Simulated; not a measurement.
# Atoms in Rb₃Sb₂Br₉

Rb₃Sb₂Br₉, trigonal, space group P3̄m1 (No. 164), a = 7.758 Å and c = 9.593 Å. This is the relaxed structure, by PBEsol.

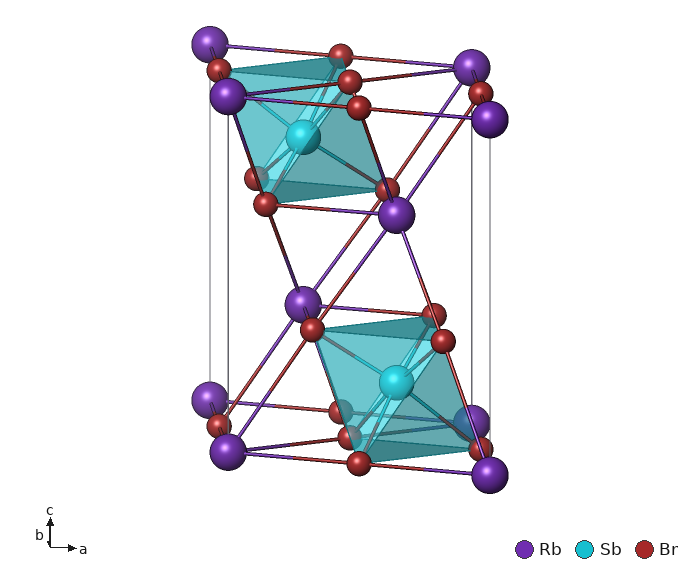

The Sb atoms sit inside the shaded polyhedra. Thin lines mark the conventional cell.

Around each Rb lie twelve Br, at the corners of a cuboctahedron, 3.80–3.97 Å away. Each Sb has six Br neighbours, three at 2.67 Å and three at 2.89 Å, at the corners of a distorted octahedron. The RbBr₁₂ cuboctahedra share faces and corners with one another. The SbBr₆ octahedra share corners with one another. Taken together, the bonds run through the whole crystal in three dimensions.

With 1 formula unit in a cell of 500.0 Å³ the density is 4.05 g/cm³. Whether Rb₃Sb₂Br₉ takes this structure at room conditions isn't tested here.

Run time: 32 s on 4 threads of Arm Neoverse V2, shared host (cell relaxation, PBEsol, Rb3Sb2Br9, 14 atoms, k-mesh 4×4×3, cutoff 420 eV).
